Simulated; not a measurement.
# Ti$_{2}$O: single-point calculation (part 1 of 2)

System: Ti$_{2}$O (54 atoms in the cell).
Method: DFT PBE, scalar-relativistic, plane waves, PAW, no spin polarisation.

The structure derives from an entry of the Crystallography Open Database.

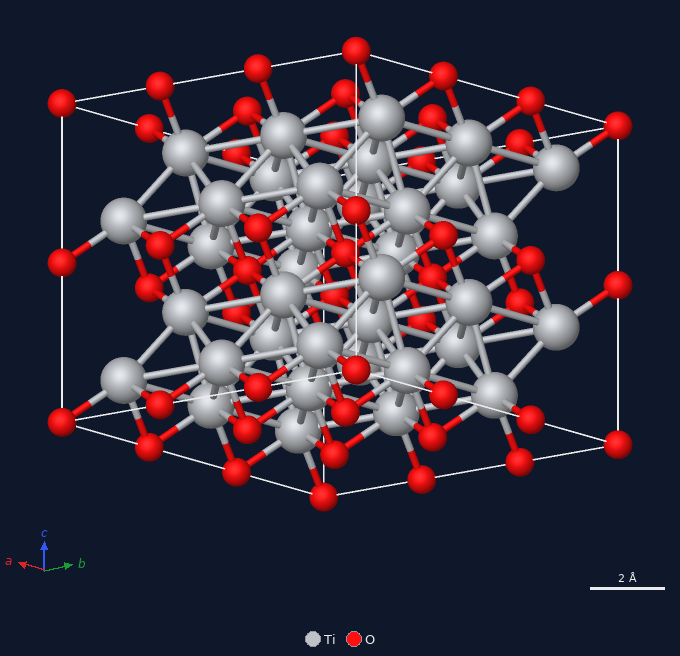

Fig. 1: The structure (ball-and-stick view of the cell of the calculation, seen at an oblique angle). An atom can appear more than once, as a periodic image.

### Summary

| quantity | value |
| --- | --- |
| outcome | converged |
| space group (tolerance 0.01 Å) | P-3m1 (164) |
| electrons treated | 540 |
| free energy | −100252.8180 eV |
| Fermi energy | 15.992 eV |
| gap on the k-point mesh | none (metallic) |
| largest force (length of the vector) | 1.113 eV/Å |
| hardware | 8 threads of Intel Xeon (Granite Rapids), 32 GiB of memory available, shared host |
| wall time | 3.2 s (CPU time 22 s) |
| peak memory | 3.2 GiB |

### Remarks

The program warns: the structure was made exactly symmetric. The k-point mesh is coarse for a cell of this size, so the results may not be converged.

### Input file
```yaml
crystal:
  lattice:
    - [8.7582, 0.0, 0.0]
    - [-4.3791, 7.584824, 0.0]
    - [0.0, 0.0, 9.426]
  atoms:
    - { symbol: Ti, position: [0.222222, 0.111111, 0.13937] }
    - { symbol: Ti, position: [0.222222, 0.111111, 0.63937] }
    - { symbol: Ti, position: [0.222222, 0.444444, 0.13937] }
    - { symbol: Ti, position: [0.222222, 0.444444, 0.63937] }
    - { symbol: Ti, position: [0.222222, 0.777778, 0.13937] }
    - { symbol: Ti, position: [0.222222, 0.777778, 0.63937] }
    - { symbol: Ti, position: [0.555556, 0.111111, 0.13937] }
    - { symbol: Ti, position: [0.555556, 0.111111, 0.63937] }
    - { symbol: Ti, position: [0.555556, 0.444444, 0.13937] }
    - { symbol: Ti, position: [0.555556, 0.444444, 0.63937] }
    - { symbol: Ti, position: [0.555556, 0.777778, 0.13937] }
    - { symbol: Ti, position: [0.555556, 0.777778, 0.63937] }
    - { symbol: Ti, position: [0.888889, 0.111111, 0.13937] }
    - { symbol: Ti, position: [0.888889, 0.111111, 0.63937] }
    - { symbol: Ti, position: [0.888889, 0.444444, 0.13937] }
    - { symbol: Ti, position: [0.888889, 0.444444, 0.63937] }
    - { symbol: Ti, position: [0.888889, 0.777778, 0.13937] }
    - { symbol: Ti, position: [0.888889, 0.777778, 0.63937] }
    - { symbol: Ti, position: [0.111111, 0.222222, 0.36063] }
    - { symbol: Ti, position: [0.111111, 0.222222, 0.86063] }
    - { symbol: Ti, position: [0.111111, 0.555556, 0.36063] }
    - { symbol: Ti, position: [0.111111, 0.555556, 0.86063] }
    - { symbol: Ti, position: [0.111111, 0.888889, 0.36063] }
    - { symbol: Ti, position: [0.111111, 0.888889, 0.86063] }
    - { symbol: Ti, position: [0.444444, 0.222222, 0.36063] }
    - { symbol: Ti, position: [0.444444, 0.222222, 0.86063] }
    - { symbol: Ti, position: [0.444444, 0.555556, 0.36063] }
    - { symbol: Ti, position: [0.444444, 0.555556, 0.86063] }
    - { symbol: Ti, position: [0.444444, 0.888889, 0.36063] }
    - { symbol: Ti, position: [0.444444, 0.888889, 0.86063] }
    - { symbol: Ti, position: [0.777778, 0.222222, 0.36063] }
    - { symbol: Ti, position: [0.777778, 0.222222, 0.86063] }
    - { symbol: Ti, position: [0.777778, 0.555556, 0.36063] }
    - { symbol: Ti, position: [0.777778, 0.555556, 0.86063] }
    - { symbol: Ti, position: [0.777778, 0.888889, 0.36063] }
    - { symbol: Ti, position: [0.777778, 0.888889, 0.86063] }
    - { symbol: O, position: [0.0, 0.0, 0.0] }
    - { symbol: O, position: [0.0, 0.0, 0.5] }
    - { symbol: O, position: [0.0, 0.333333, 0.0] }
    - { symbol: O, position: [0.0, 0.333333, 0.5] }
    - { symbol: O, position: [0.0, 0.666667, 0.0] }
    - { symbol: O, position: [0.0, 0.666667, 0.5] }
    - { symbol: O, position: [0.333333, 0.0, 0.0] }
    - { symbol: O, position: [0.333333, 0.0, 0.5] }
    - { symbol: O, position: [0.333333, 0.333333, 0.0] }
    - { symbol: O, position: [0.333333, 0.333333, 0.5] }
    - { symbol: O, position: [0.333333, 0.666667, 0.0] }
    - { symbol: O, position: [0.333333, 0.666667, 0.5] }
    - { symbol: O, position: [0.666667, 0.0, 0.0] }
    - { symbol: O, position: [0.666667, 0.0, 0.5] }
    - { symbol: O, position: [0.666667, 0.333333, 0.0] }
    - { symbol: O, position: [0.666667, 0.333333, 0.5] }
    - { symbol: O, position: [0.666667, 0.666667, 0.0] }
    - { symbol: O, position: [0.666667, 0.666667, 0.5] }
basis:
  ecutwfc: 420
  fft_grid_basis: typed
kpoints:
  mp_grid: { grid: [3, 3, 1] }
hamiltonian:
  xc: pbe
  pseudopotentials: { kind: paw }
scf:
  occupations: { method: gaussian, width: 0.05 }
output:
  forces: true
  stress: false
  eigenvalues: true
  bader: false
  write_density: true
  volumetric_format: npy
```

Launch command:
```bash
dft run input.yaml --threads 8 --pin off --max-ram 16384MiB --backend cpu --events-out ev --progress --plain --runs-dir out
```

### Log
```
Warning: the atoms were moved onto the symmetric positions of the space group found under crystal.symmetry.tolerance 1.0e-5 (fractional; no operation is sought that the atoms, as they stand in a round, miss by more than twice it, and no atom is moved by as much as it), and the run uses the moved positions. Before a round's move an operation carried an atom to 1.17e-5 Å from where it should land, the largest such distance. Atom 8 (counting from 0) moved farthest, by 6.74e-6 Å; the longest move in fractions of the cell, of whichever atom, is 0.06 of the tolerance, in 1 round. To run the atoms as typed, lower crystal.symmetry.tolerance until the operations that they miss are no longer found, or set crystal.symmetry.detect: false (a key that needs symmetry detection or time reversal refuses this as the deck is read). The positions used, in the order of the run's atom list: position: [0.2222222222222222, 0.11111111111111112, 0.13937]; position: [0.2222222222222222, 0.11111111111111112, 0.63937]; position: [0.2222222222222222, 0.4444444444444444, 0.13937]; position: [0.2222222222222222, 0.4444444444444444, 0.63937]; position: [0.2222222222222222, 0.7777777777777778, 0.13937]; position: [0.2222222222222222, 0.7777777777777778, 0.63937]; position: [0.5555555555555556, 0.11111111111111112, 0.13937]; position: [0.5555555555555556, 0.11111111111111112, 0.63937]; position: [0.5555555555555556, 0.4444444444444444, 0.13937]; position: [0.5555555555555556, 0.4444444444444444, 0.63937]; position: [0.5555555555555556, 0.7777777777777778, 0.13937]; position: [0.5555555555555556, 0.7777777777777778, 0.63937]; position: [0.888888888888889, 0.11111111111111112, 0.13937]; position: [0.888888888888889, 0.11111111111111112, 0.63937]; position: [0.888888888888889, 0.4444444444444444, 0.13937]; position: [0.888888888888889, 0.4444444444444444, 0.63937]; position: [0.888888888888889, 0.7777777777777778, 0.13937]; position: [0.888888888888889, 0.7777777777777778, 0.63937]; position: [0.11111111111111112, 0.2222222222222222, 0.36063]; position: [0.11111111111111112, 0.2222222222222222, 0.86063]; position: [0.11111111111111112, 0.5555555555555556, 0.36063]; position: [0.11111111111111112, 0.5555555555555556, 0.86063]; position: [0.11111111111111112, 0.888888888888889, 0.36063]; position: [0.11111111111111112, 0.888888888888889, 0.86063]; position: [0.4444444444444444, 0.2222222222222222, 0.36063]; position: [0.4444444444444444, 0.2222222222222222, 0.86063]; position: [0.4444444444444444, 0.5555555555555556, 0.36063]; position: [0.4444444444444444, 0.5555555555555556, 0.86063]; position: [0.4444444444444444, 0.888888888888889, 0.36063]; position: [0.4444444444444444, 0.888888888888889, 0.86063]; position: [0.7777777777777778, 0.2222222222222222, 0.36063]; position: [0.7777777777777778, 0.2222222222222222, 0.86063]; position: [0.7777777777777778, 0.5555555555555556, 0.36063]; position: [0.7777777777777778, 0.5555555555555556, 0.86063]; position: [0.7777777777777778, 0.888888888888889, 0.36063]; position: [0.7777777777777778, 0.888888888888889, 0.86063]; position: [0.0, 0.0, 0.0]; position: [0.0, 0.0, 0.5]; position: [0.0, 0.3333333333333333, 0.0]; position: [0.0, 0.3333333333333333, 0.5]; position: [0.0, 0.6666666666666666, 0.0]; position: [0.0, 0.6666666666666666, 0.5]; position: [0.3333333333333333, 0.0, 0.0]; position: [0.3333333333333333, 0.0, 0.5]; position: [0.3333333333333333, 0.3333333333333333, 0.0]; position: [0.3333333333333333, 0.3333333333333333, 0.5]; position: [0.3333333333333333, 0.6666666666666666, 0.0]; position: [0.3333333333333333, 0.6666666666666666, 0.5]; position: [0.6666666666666666, 0.0, 0.0]; position: [0.6666666666666666, 0.0, 0.5]; position: [0.6666666666666666, 0.3333333333333333, 0.0]; position: [0.6666666666666666, 0.3333333333333333, 0.5]; position: [0.6666666666666666, 0.6666666666666666, 0.0]; position: [0.6666666666666666, 0.6666666666666666, 0.5]; The lattice was moved too: crystal.lattice keeps the space group found at crystal.symmetry.tolerance 1.0e-5 only nearly: the operation that it misses by the most changes a squared length by the fraction 7.05e-8. The run uses the lattice that is a stretch of the typed one, with no rotation, onto the one that keeps every operation to a double's rounding (on a very oblique basis the stretch itself rounds by more); the deck's lattice vector that moved farthest moved by 1.78e-7 Å. To run the lattice as typed, set crystal.symmetry.tolerance under 7.04e-8, the least fraction by which an operation that the lattice misses changes a squared length (the same key also sets how far an atom may lie from its image, so lowering it can lose operations that the atoms keep only within it), or set crystal.symmetry.detect: false, as for the atoms. crystal.lattice made exact, in Å and degrees: [[8.758200178155937, 0.0, 0.0], [-4.379100089077968, 7.584823845712437, 0.0], [0.0, 0.0, 9.426]]. Pasted over the deck's crystal.lattice, beside positions in fractional coordinates, it runs the same cell (given as lengths and angles, that cell in the form's own orientation, a rigid turn of the misfit's size from the one run here, for which a checkpoint.post_process_only pass over this run's state can be refused: where this run relaxes nothing, give such a pass this deck's own crystal.lattice, as typed; behind a relaxation, as crystal.lattice, the state's own cell, identity.cell in its checkpoint.json), and a matrix so pasted ends this notice, except on a very skew basis of the lattice, where the rounding of the pasted numbers themselves can read as a misfit: the cell is then moved again, and that move is told again. The lattice as run is in this notice's lattice.as_run_ang field (Run.prep()["deck_notices"] in Python, the deck_notice line of an events file, deck_notices of dft run --dry-run=json, or deck_notices in record.json in the deck's checkpoint.write directory).
Engine: dft, x86_64-unknown-linux-gnu
Pseudopotentials: kind: paw
Pseudopotential: Ti, paw, valence charge 12, recommended cutoff 420 eV (normal), Ti.paw
Pseudopotential: O, paw, valence charge 6, recommended cutoff 420 eV (normal), O.paw
Functional definition: PBE
  parameter kappa = 0.804
  parameter beta = 0.06672455060314922
  exchange = pbe_x(kappa = kappa, mu = beta*pi^2/3)
  correlation = pbe_c(beta = beta)
Crystal: 54 atoms, lattice volume = 626.164 Å³
Basis set: ecut = 420 eV, 12253 PW (Γ), exchange–correlation on 120×120×128 points (8 copies of the dense FFT grid, shifted against one another)
Bands: 324, of which v1, the nominal top of the filled ones, is band 270 counted from 1 (269 counted from 0)
Symmetry: 216 space group operations
Space group: P-3m1 (ITA 164), of the structure as read, at distance tolerance 8.6e-5 Å
k-points: 3 of 9
Non-local potential: Ti, projectors of the file, l = 0: 3, l = 1: 2, l = 2: 3, l = 3: 1
Non-local potential: O, projectors of the file, l = 0: 2, l = 1: 2, l = 2: 1
PAW form: soft (Blöchl's): semilocal exchange-correlation on the pseudo side does not see the compensation charge
PAW one-centre angular grid: Ti, 590 points (default); XC on 64 Gauss nodes
PAW one-centre angular grid: O, 110 points (default); XC on 64 Gauss nodes
Initial density: superposition of atomic densities (neutral atoms: chi_scale 0, normalization atom), corrected by the library's trained network
Initial wavefunctions: pseudopotential atomic-orbital guess
Functional: x = pbe(κ = 0.804, μ = 0.2195149727645171), c = pbe(β = 0.06672455060314922)
SCF iter   1: F=—  HF=-100252.890451 eV  |F-HF|=—  |Δ(HF+E_count)|=         —  Δρ=7.49e-3  dr2=3.80e-1  ethr=1.77e-3  ⟨swp⟩=5.7  Hψ=3759  notcnv=0
preconditioner: auto → Resta (q_TF=auto, 2.662 Å⁻¹)  ε∞=10.1  [insulator: Δε(μ)=0.089 eV  Ē_g=7.800 eV  σ=0.050 eV  W_gap=0.63  n_scr=210 (ndim 8)  ℏωp=23.6 eV  f_vac=0.000  D(μ)=15.62/eV (n_scr^D=84)  ε∞_Penn≈10.1]
SCF iter   2: F=—  HF=-100252.845908 eV  |F-HF|=—  |Δ(HF+E_count)|=   4.45e-2  Δρ=4.32e-3  dr2=1.50e-1  ethr=7.04e-5  ⟨swp⟩=1.3  Hψ=1158  notcnv=0  defer=47
SCF iter   3: F=—  HF=-100252.818203 eV  |F-HF|=—  |Δ(HF+E_count)|=   2.77e-2  Δρ=8.89e-4  dr2=4.89e-3  ethr=2.77e-5  ⟨swp⟩=2.0  Hψ=1154  notcnv=0  defer=35
automatic band count: iteration 3 solves 313 bands in place of 324: the levels show a gap, and the empty bands left out lie too high to hold charge; the band table lists the bands solved (type scf.n_extra_bands for more)
SCF iter   4: F=—  HF=-100252.816985 eV  |F-HF|=—  |Δ(HF+E_count)|=   1.22e-3  Δρ=2.71e-4  dr2=4.13e-4  ethr=9.05e-7  ⟨swp⟩=2.0  Hψ=1211  notcnv=0  defer=35
SCF iter   5: F=—  HF=-100252.816830 eV  |F-HF|=—  |Δ(HF+E_count)|=   1.55e-4  Δρ=5.98e-5  dr2=1.54e-5  ethr=7.65e-8  ⟨swp⟩=2.0  Hψ=1157  notcnv=0  defer=35
SCF iter   6: F=—  HF=-100252.818012 eV  |F-HF|=—  |Δ(HF+E_count)|=   1.18e-3  Δρ=1.74e-5  dr2=1.43e-6  ethr=2.85e-9  ⟨swp⟩=2.0  Hψ=1535  notcnv=0  defer=35
SCF iter   7: F=-100252.818012 eV  HF=-100252.818012 eV  |F-HF|=3.51e-8  |Δ(HF+E_count)|=   9.25e-8  Δρ=3.70e-6  dr2=6.61e-8  ethr=1.85e-11  ⟨swp⟩=9.7  Hψ=4284  notcnv=0
SCF 1 converged in 7 iterations: F = -100252.818012 eV  dr2 = 6.61e-8
  greatest PAW one-centre occupation: 0.999 electrons in one spin orbital (limit 2), on the Ti atom at site 35 (counted from 0), in its partial waves of l = 0
SCF converged after 7 iterations
Free energy (F): -100252.818012 eV
Harris-Foulkes:  -100252.818012 eV  (|F-HF|=3.51e-8)
Internal energy: -100252.798328 eV  (E = F + TS)
E sigma→0 (E₀):  -100252.808170 eV
Entropy (-TS):   -0.019683 eV (-0.365 meV/atom)
Fermi energy:    15.992234 eV
--- Per-component energies (eV) ---
  E_band       = -4241.585899
  E_kinetic    = 13083.256884
  E_local      = -29990.642594  (includes V_loc(G=0)·N_el)
  E_nonlocal   = 1135.416429
  E_hartree    = 12242.625100
  E_xc         = -4891.096631
  E_vxc        = -6160.121950  (∫ρ·V_xc dr)
  E_paw        = -40562.011513  (= ΣΔE_a)
  E_vpaw       = -6794.750315  (= ΣTr[D̂ρ^β])
  E_aug_tail   = 0.047581  (compensation charges beyond the density's cutoff)
  E_ewald      = -51270.393584
  E_smearing   = -0.019683  (= −TS)
  E_closure    = -0.000000  (closes the sum)
  Σ components = -100252.818012   (vs F -100252.818012, Δ=0.00e0)
```
